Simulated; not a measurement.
# BO2: from a guess to a relaxed structure, part 3 of 3

The task: take a trial cell of BO2 to zero force and stress.

DFT PBE+D3(BJ), scalar-relativistic, plane waves, PAW. Earlier steps stand in the parts before.

### Step 5. Final relaxation

The end of the coarse run is made exact in the group found at a tolerance of 0.06 Å and reduced to its primitive cell. The moments had died out, so spin is switched off.

input.yaml reads:

```yaml
crystal:
  lattice:
    - [3.0830840894, -1.1631505731, 0.0]
    - [3.0830840894, 1.1631505731, 0.0]
    - [-1.6724249285, 0.0, 3.7072109909]
  atoms:
    - { symbol: B, position: [0.0, 0.0, 0.0] }
    - { symbol: O, position: [0.4921801529, 0.4921801529, 0.2329317484] }
    - { symbol: O, position: [0.5078198471, 0.5078198471, 0.7670682516] }
basis:
  ecutwfc: 420
kpoints:
  mp_grid: { grid: [22, 22, 12] }
hamiltonian:
  xc: pbe
  dispersion: d3bj
scf:
  occupations: { method: gaussian, width: 0.1 }
output:
  forces: true
  stress: true
  eigenvalues: true
relax:
  adjacent_minimum: "off"
  f_tol: 0.01
  max_steps: 80
  cell: { stress_tol: 0.05 }
```

Launch:

```console
dft run input.yaml --threads 1 --pin off --max-ram 2560MiB --backend cpu --events-out ev --progress --plain --runs-dir out
```

Log:

```text
Warning: RAYON_NUM_THREADS=1 ignored (pool sized by the plan → 1); use --threads N
Engine: dft, aarch64-unknown-linux-gnu
Pseudopotentials: kind: paw
Pseudopotential: B, paw, valence charge 3, recommended cutoff 420 eV (normal), B.paw
Pseudopotential: O, paw, valence charge 6, recommended cutoff 420 eV (normal), O.paw
Functional definition: PBE
  parameter kappa = 0.804
  parameter beta = 0.06672455060314922
  exchange = pbe_x(kappa = kappa, mu = beta*pi^2/3)
  correlation = pbe_c(beta = beta)
Crystal: 3 atoms, lattice volume = 26.589 Å³
Basis set: ecut = 420 eV, 523 PW (Γ), exchange–correlation on 48×48×60 points (8 copies of the dense FFT grid, shifted against one another)
Bands: 12, of which v1, the nominal top of the filled ones, is band 8 counted from 1 (7 counted from 0)
Symmetry: 4 space group operations
Space group: C2/m (ITA 12), of the structure as read, at distance tolerance 3.0e-5 Å
k-points: 1531 of 5808
Non-local potential: B, projectors of the file, l = 0: 2, l = 1: 2, l = 2: 1
Non-local potential: O, projectors of the file, l = 0: 2, l = 1: 2, l = 2: 1
PAW form: soft (Blöchl's): semilocal exchange-correlation on the pseudo side does not see the compensation charge
PAW one-centre angular grid: B, 110 points (default); XC on 64 Gauss nodes
PAW one-centre angular grid: O, 110 points (default); XC on 64 Gauss nodes
Initial density: superposition of atomic densities (neutral atoms: chi_scale 0, normalization atom), corrected by the library's trained network
Initial wavefunctions: pseudopotential atomic-orbital guess
Functional: x = pbe(κ = 0.804, μ = 0.2195149727645171), c = pbe(β = 0.06672455060314922)
SCF iter   1: F=—  HF=-1288.895863 eV  |F-HF|=—  |Δ(HF+E_count)|=         —  Δρ=1.23e-2  dr2=2.69e-2  ethr=1.77e-3  ⟨swp⟩=5.2  Hψ=101783  notcnv=0
preconditioner: auto → none  [metal: Δε(μ)=0.094 eV  Ē_g=17.894 eV  σ=0.100 eV  W_gap=0.49  n_scr=6 (ndim 8)  ℏωp=27.9 eV  f_vac=0.015  D(μ)=0.27/eV (n_scr^D=0)  sad-step TF]
SCF iter   2: F=—  HF=-1288.889782 eV  |F-HF|=—  |Δ(HF+E_count)|=   6.08e-3  Δρ=4.81e-3  dr2=3.42e-3  ethr=1.79e-4  ⟨swp⟩=1.7  Hψ=32030  notcnv=0  defer=9
SCF iter   3: F=—  HF=-1288.889516 eV  |F-HF|=—  |Δ(HF+E_count)|=   2.66e-4  Δρ=1.41e-3  dr2=3.06e-4  ethr=2.28e-5  ⟨swp⟩=2.0  Hψ=28418  notcnv=0  defer=9
SCF iter   4: F=—  HF=-1288.889583 eV  |F-HF|=—  |Δ(HF+E_count)|=   6.66e-5  Δρ=1.75e-4  dr2=5.18e-6  ethr=2.04e-6  ⟨swp⟩=2.9  Hψ=32675  notcnv=0  defer=9
SCF iter   5: F=—  HF=-1288.889592 eV  |F-HF|=—  |Δ(HF+E_count)|=   9.08e-6  Δρ=4.07e-5  dr2=3.61e-7  ethr=3.45e-8  ⟨swp⟩=2.0  Hψ=25850  notcnv=0  defer=9
SCF iter   6: F=-1288.889592 eV  HF=-1288.889592 eV  |F-HF|=1.94e-9  |Δ(HF+E_count)|=   6.68e-8  Δρ=7.02e-6  dr2=8.34e-9  ethr=6.67e-10  ⟨swp⟩=6.3  Hψ=85093  notcnv=0
SCF 1 converged in 6 iterations: F = -1288.889592 eV  dr2 = 8.34e-9
relax step   1: F+E_penalty+E_count = -1288.88959166 eV  Δ(F+E_penalty+E_count) = +0.000e0 eV  max|allowed force component| = 4.343e-2 eV/Å  Δτ_max = 0.0000 Å  P = +0.044 GPa  Ω = 26.589 Å³  (6 SCF iters, dr2 threshold 1.00e-7 eV, accepted)
Crystal: 3 atoms, lattice volume = 26.568 Å³
Initial density: handed on by an earlier stage of this run
Initial wavefunctions: those handed on with the density
iter 1 solved again at ethr=4.38e-7 eV; its pass at ethr=3.10e-3 eV (dr2=6.56e-5 eV) is discarded
SCF iter   1: F=—  HF=-1288.889983 eV  |F-HF|=—  |Δ(HF+E_count)|=         —  Δρ=9.92e-4  dr2=6.10e-5  ethr=4.38e-7  ⟨swp⟩=2.5  Hψ=129917  notcnv=0
preconditioner: auto → none  [metal: Δε(μ)=0.096 eV  Ē_g=17.831 eV  σ=0.100 eV  W_gap=0.50  n_scr=6 (ndim 8)  ℏωp=27.9 eV  f_vac=0.016  D(μ)=0.26/eV (n_scr^D=0)]
SCF iter   2: F=—  HF=-1288.889987 eV  |F-HF|=—  |Δ(HF+E_count)|=   4.55e-6  Δρ=4.72e-4  dr2=1.10e-5  ethr=4.07e-7  ⟨swp⟩=2.7  Hψ=28106  notcnv=0
SCF iter   3: F=—  HF=-1288.889989 eV  |F-HF|=—  |Δ(HF+E_count)|=   1.61e-6  Δρ=1.82e-4  dr2=2.48e-6  ethr=7.32e-8  ⟨swp⟩=2.8  Hψ=31602  notcnv=0
SCF iter   4: F=-1288.889989 eV  HF=-1288.889989 eV  |F-HF|=1.78e-8  |Δ(HF+E_count)|=   5.57e-8  Δρ=1.92e-5  dr2=2.70e-8  ethr=2.00e-9  ⟨swp⟩=3.2  Hψ=76479  notcnv=0
SCF 2 converged in 4 iterations: F = -1288.889989 eV  dr2 = 2.70e-8
relax step   2: F+E_penalty+E_count = -1288.88998914 eV  Δ(F+E_penalty+E_count) = -3.975e-4 eV  max|allowed force component| = 2.211e-2 eV/Å  Δτ_max = 0.0039 Å  P = +0.046 GPa  Ω = 26.568 Å³  energy of the carried Pulay correction = +1.217e-4 eV  (4 SCF iters, dr2 threshold 3.00e-7 eV, accepted)
Crystal: 3 atoms, lattice volume = 26.577 Å³
iter 1 solved again at ethr=1.37e-7 eV; its pass at ethr=3.10e-3 eV (dr2=2.05e-5 eV) is discarded
SCF iter   1: F=—  HF=-1288.890001 eV  |F-HF|=—  |Δ(HF+E_count)|=         —  Δρ=5.73e-4  dr2=2.39e-5  ethr=1.37e-7  ⟨swp⟩=2.5  Hψ=129737  notcnv=0
preconditioner: auto → none  [metal: Δε(μ)=0.095 eV  Ē_g=17.826 eV  σ=0.100 eV  W_gap=0.49  n_scr=6 (ndim 8)  ℏωp=27.9 eV  f_vac=0.016  D(μ)=0.26/eV (n_scr^D=0)]
SCF iter   2: F=—  HF=-1288.890011 eV  |F-HF|=—  |Δ(HF+E_count)|=   9.98e-6  Δρ=2.58e-4  dr2=4.57e-6  ethr=1.37e-7  ⟨swp⟩=2.6  Hψ=28124  notcnv=0
SCF iter   3: F=—  HF=-1288.890013 eV  |F-HF|=—  |Δ(HF+E_count)|=   2.20e-6  Δρ=9.96e-5  dr2=1.26e-6  ethr=3.04e-8  ⟨swp⟩=2.5  Hψ=30047  notcnv=0
SCF iter   4: F=-1288.890013 eV  HF=-1288.890013 eV  |F-HF|=1.50e-8  |Δ(HF+E_count)|=   3.61e-8  Δρ=1.54e-5  dr2=1.78e-8  ethr=3.63e-10  ⟨swp⟩=3.2  Hψ=76695  notcnv=0
SCF 3 converged in 4 iterations: F = -1288.890013 eV  dr2 = 1.78e-8
relax step   3: F+E_penalty+E_count = -1288.89001277 eV  Δ(F+E_penalty+E_count) = -2.363e-5 eV  max|allowed force component| = 3.925e-3 eV/Å  Δτ_max = 0.0014 Å  P = +0.016 GPa  Ω = 26.577 Å³  energy of the carried Pulay correction = +6.724e-5 eV  (4 SCF iters, dr2 threshold 5.45e-8 eV, accepted)
[... from here on, the SCF cycles and remarks between the steps are left out ...]
relax step   4: F+E_penalty+E_count = -1288.89005975 eV  Δ(F+E_penalty+E_count) = -4.697e-5 eV  max|allowed force component| = 3.796e-3 eV/Å  Δτ_max = 0.0000 Å  P = +0.020 GPa  Ω = 26.577 Å³  stress off target by 2.43e-1 GPa  SCF on the basis re-selected at this cell (its energy is not comparable with the rows above)  (5 SCF iters)
relax step   5: F+E_penalty+E_count = -1288.88950949 eV  Δ(F+E_penalty+E_count) = +5.503e-4 eV  max|allowed force component| = 1.123e-2 eV/Å  Δτ_max = 0.0018 Å  P = -0.035 GPa  Ω = 26.673 Å³  energy of the carried Pulay correction = -6.820e-4 eV  (4 SCF iters, dr2 threshold 1.47e-7 eV, accepted)
relax step   6: F+E_penalty+E_count = -1288.88926043 eV  Δ(F+E_penalty+E_count) = +2.491e-4 eV  max|allowed force component| = 7.291e-2 eV/Å  Δτ_max = 0.0037 Å  P = +0.373 GPa  Ω = 26.683 Å³  energy of the carried Pulay correction = -7.784e-4 eV  (5 SCF iters, dr2 threshold 5.34e-8 eV, rejected (line search))
relax step   7: F+E_penalty+E_count = -1288.88943567 eV  Δ(F+E_penalty+E_count) = +7.382e-5 eV  max|allowed force component| = 9.941e-4 eV/Å  Δτ_max = 0.0004 Å  P = +0.020 GPa  Ω = 26.686 Å³  energy of the carried Pulay correction = -7.679e-4 eV  (7 SCF iters, accepted)
relax step   8: F+E_penalty+E_count = -1288.88927916 eV  Δ(F+E_penalty+E_count) = +1.565e-4 eV  max|allowed force component| = 5.756e-5 eV/Å  Δτ_max = 0.0003 Å  P = +0.005 GPa  Ω = 26.710 Å³  energy of the carried Pulay correction = -9.305e-4 eV  (4 SCF iters, dr2 threshold 6.80e-9 eV, accepted)
relax step   9: F+E_penalty+E_count = -1288.89030146 eV  Δ(F+E_penalty+E_count) = -1.022e-3 eV  max|allowed force component| = 1.389e-4 eV/Å  Δτ_max = 0.0000 Å  P = +0.069 GPa  Ω = 26.710 Å³  stress off target by 1.50e-1 GPa  SCF on the basis re-selected at this cell (its energy is not comparable with the rows above)  (5 SCF iters)
relax step  10: F+E_penalty+E_count = -1288.88980701 eV  Δ(F+E_penalty+E_count) = +4.945e-4 eV  max|allowed force component| = 5.106e-4 eV/Å  Δτ_max = 0.0012 Å  P = +0.002 GPa  Ω = 26.790 Å³  energy of the carried Pulay correction = -5.490e-4 eV  (4 SCF iters, dr2 threshold 5.63e-8 eV, accepted)
relax step  11: F+E_penalty+E_count = -1288.89037764 eV  Δ(F+E_penalty+E_count) = -5.706e-4 eV  max|allowed force component| = 4.739e-4 eV/Å  Δτ_max = 0.0000 Å  P = +0.039 GPa  Ω = 26.790 Å³  stress off target by 9.40e-2 GPa  SCF on the basis re-selected at this cell (its energy is not comparable with the rows above)  (5 SCF iters)
relax step  12: F+E_penalty+E_count = -1288.89003912 eV  Δ(F+E_penalty+E_count) = +3.385e-4 eV  max|allowed force component| = 1.740e-4 eV/Å  Δτ_max = 0.0006 Å  P = +0.009 GPa  Ω = 26.843 Å³  energy of the carried Pulay correction = -3.628e-4 eV  (4 SCF iters, dr2 threshold 2.21e-8 eV, accepted)
relax step  13: F+E_penalty+E_count = -1288.89041962 eV  Δ(F+E_penalty+E_count) = -3.805e-4 eV  max|allowed force component| = 2.432e-4 eV/Å  Δτ_max = 0.0000 Å  P = +0.021 GPa  Ω = 26.843 Å³  stress off target by 5.67e-2 GPa  SCF on the basis re-selected at this cell (its energy is not comparable with the rows above)  (4 SCF iters)
relax step  14: F+E_penalty+E_count = -1288.89016702 eV  Δ(F+E_penalty+E_count) = +2.526e-4 eV  max|allowed force component| = 3.619e-4 eV/Å  Δτ_max = 0.0006 Å  P = +0.006 GPa  Ω = 26.881 Å³  energy of the carried Pulay correction = -2.629e-4 eV  (4 SCF iters, dr2 threshold 8.03e-9 eV, accepted)
iter 1 solved again at ethr=1.97e-7 eV; its pass at ethr=3.10e-3 eV (dr2=2.95e-5 eV) is discarded
SCF iter   1: F=—  HF=-1288.890427 eV  |F-HF|=—  |Δ(HF+E_count)|=         —  Δρ=3.53e-5  dr2=2.22e-8  ethr=1.97e-7  ⟨swp⟩=3.1  Hψ=146020  notcnv=0
SCF iter   2: F=—  HF=-1288.890437 eV  |F-HF|=—  |Δ(HF+E_count)|=   1.07e-5  Δρ=1.74e-5  dr2=5.33e-9  ethr=1.48e-10  ⟨swp⟩=2.1  Hψ=29667  notcnv=0
SCF iter   3: F=—  HF=-1288.890438 eV  |F-HF|=—  |Δ(HF+E_count)|=   9.37e-7  Δρ=2.62e-6  dr2=1.19e-9  ethr=3.55e-11  ⟨swp⟩=2.0  Hψ=29466  notcnv=0
SCF iter   4: F=-1288.890438 eV  HF=-1288.890438 eV  |F-HF|=6.21e-10  |Δ(HF+E_count)|=   2.58e-9  Δρ=5.58e-7  dr2=1.44e-11  ethr=1.00e-12  ⟨swp⟩=4.7  Hψ=89095  notcnv=0
SCF 15 converged in 4 iterations: F = -1288.890438 eV  dr2 = 1.44e-11
relax step  15: F+E_penalty+E_count = -1288.89043828 eV  Δ(F+E_penalty+E_count) = -2.713e-4 eV  max|allowed force component| = 3.128e-4 eV/Å  Δτ_max = 0.0000 Å  P = +0.012 GPa  Ω = 26.881 Å³  stress off target by 3.42e-2 GPa  SCF on the basis re-selected at this cell (its energy is not comparable with the rows above)  (4 SCF iters)
basis re-selected at this cell: Δ(F+E_penalty+E_count) = -2.713e-4 eV, ΔP = +0.006 GPa vs the last step (what re-selecting the basis moved, of the pressure what is left beyond the Pulay correction that the steps carried, after the strain that the cell walked since its last selection, with what the two solves' SCF thresholds leave and, on support functions, any second-order correction that the steps lacked; it is no measure of the basis error at this ecutwfc). This SCF's stress stands 3.42e-2 GPa from its target on what of the cell is left free (relax.cell.stress_tol is 5.00e-2 GPa) and its largest allowed force component is 3.13e-4 eV/Å (relax.f_tol is 1.00e-2 eV/Å): within both
SCF converged after 4 iterations
Free energy (F): -1288.890438 eV
Harris-Foulkes:  -1288.890438 eV  (|F-HF|=6.21e-10)
Internal energy: -1288.889150 eV  (E = F + TS)
E sigma→0 (E₀):  -1288.889794 eV
Entropy (-TS):   -0.001288 eV (-0.429 meV/atom)
Fermi energy:    4.510766 eV
--- Per-component energies (eV) ---
  E_band       = -56.598518
  E_kinetic    = 396.277194
  E_local      = -823.420688  (includes V_loc(G=0)·N_el)
  E_nonlocal   = 107.537328
  E_hartree    = 280.106179
  E_xc         = -177.750724
  E_vxc        = -223.890420  (∫ρ·V_xc dr)
  E_paw        = -393.988220  (= ΣΔE_a)
  E_vpaw       = -73.319129  (= ΣTr[D̂ρ^β])
  E_aug_tail   = 0.004798  (compensation charges beyond the density's cutoff)
  E_ewald      = -677.357628
  E_disp       = -0.297389  (pairwise vdW)
  E_smearing   = -0.001288  (= −TS)
  E_closure    = 0.000000  (closes the sum)
  Σ components = -1288.890438   (vs F -1288.890438, Δ=0.00e0)
--- Forces (eV/Å), atoms counted from 1 ---
  atom   1  B      0.00000000     0.00000000     0.00000000
  atom   2  O     -0.00031277     0.00000000     0.00026206
  atom   3  O      0.00031277     0.00000000    -0.00026206
  max |Σ_I F_I| component: 0.00e0 eV/Å
--- Stress (GPa, compression-positive) ---
        0.034016       0.000000      -0.002274
        0.000000       0.003537       0.000000
       -0.002271       0.000000      -0.001673
  P = ⅓ Tr σ = 0.0120 GPa (0.120 kbar)
--- Band table (eV; the first three rows and the last of 1531) ---
  k-point 0: bands = ["-17.5647", "-13.3287", "-3.0734", "0.1884", "0.4073", "2.4182", "4.0059", "5.2534", "9.7876", "10.7867", "16.7000", "18.7635"]
  k-point 1: bands = ["-17.5378", "-13.3973", "-2.9317", "0.1788", "0.4179", "2.3891", "3.9839", "5.0892", "9.8798", "10.8571", "16.6318", "18.7682"]
  k-point 2: bands = ["-17.4607", "-13.5845", "-2.5249", "0.1535", "0.4482", "2.3116", "3.9234", "4.6251", "10.1371", "11.0478", "16.4332", "18.7862"]
  k-point 1530: bands = ["-16.8119", "-14.3304", "-1.6478", "0.0864", "0.4983", "1.4480", "1.6313", "3.6593", "12.5460", "13.3409", "16.0726", "18.0011"]
--- Relaxed structure (10 steps of the walk, 9 accepted, 5 SCFs on fresh bases) ---
  F+E_penalty+E_count = -1288.89043828 eV   max|allowed force component| = 3.128e-4 eV/Å   (the final SCF, on the basis selected at the relaxed cell)
  cell:  # Å, volume = 26.8814 Å³
    - [3.1459212746449605, -1.1631051915725001, -0.0065800062460580275]
    - [3.1459212746449605, 1.1631051915725001, -0.0065800062460580205]
    - [-1.7144231169247668, 1.0106140367039622e-17, 3.6768683175725645]
  atoms:
    - { symbol: B, position: [-2.626443821677248e-20, -2.6264438216772545e-20, -5.361723375791829e-20] }
    - { symbol: O, position: [0.4937457582280479, 0.4937457582280479, 0.23439050866347882] }
    - { symbol: O, position: [0.5062542417719522, 0.5062542417719522, 0.7656094913365215] }
```

Wall time 6 min (1 thread of Arm Neoverse V2, shared host); peak memory 0.77 GiB.

Relaxation path:

| step | E - E(step 1) (eV/cell) | largest force component (eV/Å) | pressure (GPa) | volume (Å³) |
| --- | --- | --- | --- | --- |
| 1 | 0.0000 | 0.0434 | 0.04 | 26.59 |
| 2 | -0.0004 | 0.0221 | 0.05 | 26.57 |
| 3 | -0.0004 | 0.0039 | 0.02 | 26.58 |
| 4 | -0.0005 | 0.0038 | 0.02 | 26.58 |
| 5 | 0.0001 | 0.0112 | -0.04 | 26.67 |
| 6 | 0.0003 | 0.0729 | 0.37 | 26.68 |
| 7 | 0.0002 | 0.0010 | 0.02 | 26.69 |
| 8 | 0.0003 | 0.0001 | 0.00 | 26.71 |
| 9 | -0.0007 | 0.0001 | 0.07 | 26.71 |
| 10 | -0.0002 | 0.0005 | 0.00 | 26.79 |
| 11 | -0.0008 | 0.0005 | 0.04 | 26.79 |
| 12 | -0.0004 | 0.0002 | 0.01 | 26.84 |
| 13 | -0.0008 | 0.0002 | 0.02 | 26.84 |
| 14 | -0.0006 | 0.0004 | 0.01 | 26.88 |
| 15 | -0.0008 | 0.0003 | 0.01 | 26.88 |

Step 1 is the start. Steps 4, 9, 11, 13, 15 each repeat the geometry before them on a plane-wave basis chosen anew, so the energy can jump there without any move. Step 6 was tried and not accepted.

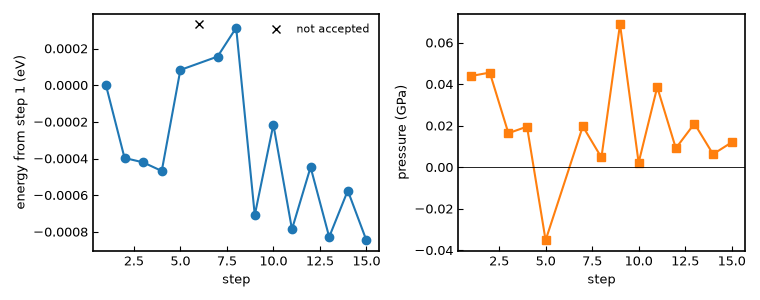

Energy and pressure along the relaxation.

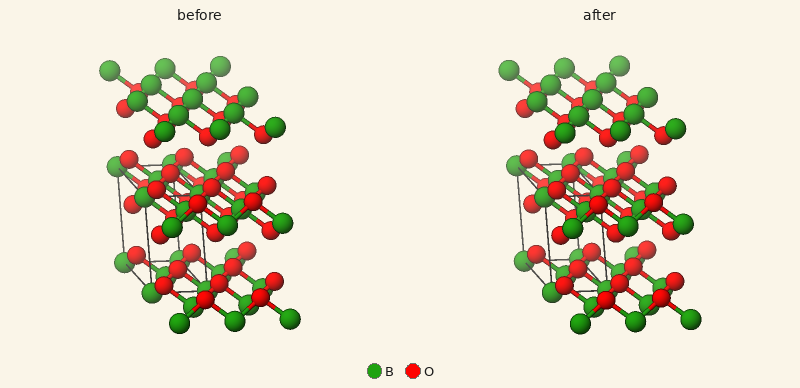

Before and after, at one scale. The change is too small to see at this scale.

Lengths and angles in the start's conventional setting:

|  | before | after | change |
| --- | --- | --- | --- |
| a (Å) | 6.166 | 6.292 | +2.0 % |
| b (Å) | 2.326 | 2.326 | 0.0 % |
| c (Å) | 4.067 | 4.057 | -0.2 % |
| β (°) | 114.28 | 115.12 | +0.7 % |
| volume (Å³/atom) | 8.86 | 8.96 | +1.1 % |
| shortest distance (Å) | 1.513 | 1.513 | 0.0 % |
| space group (0.01 Å) | C2/m | C2/m | same |

The run keeps the 4 symmetry operations of the start, so it could not have lowered the symmetry.

### Step 6. Outcome

What follows sums up all 3 parts. Changes of volume or cell count from the first structure of part 1.

```
                                                              quantity                                                                       value
                                symmetry at the end (tolerance 0.05 Å)                                                   space group C2/m (No. 12)
                                                     conventional cell  a = 6.292 Å, b = 2.326 Å, c = 4.057 Å, α = 90.00°, β = 115.12°, γ = 90.00°
                                                                volume                                                                8.96 Å³/atom
energy over the elements (uncorrected; H, N, O, F and Cl as molecules)                                                               -0.94 eV/atom
                                                       gap on the mesh                                                                none (metal)
```

What this shows: The space group C2/m (No. 12) is kept, and the volume per atom grows by 24.8 % from the first guess. It lies below the elements, which doesn't yet make it stable: competing phases were not computed in this session. No finished test with a distortion of lower symmetry is shown, so the end may be a saddle point. Some metallic runs here have no spin polarisation while others do, so their energies compare only roughly. Other magnetic orders were not searched.
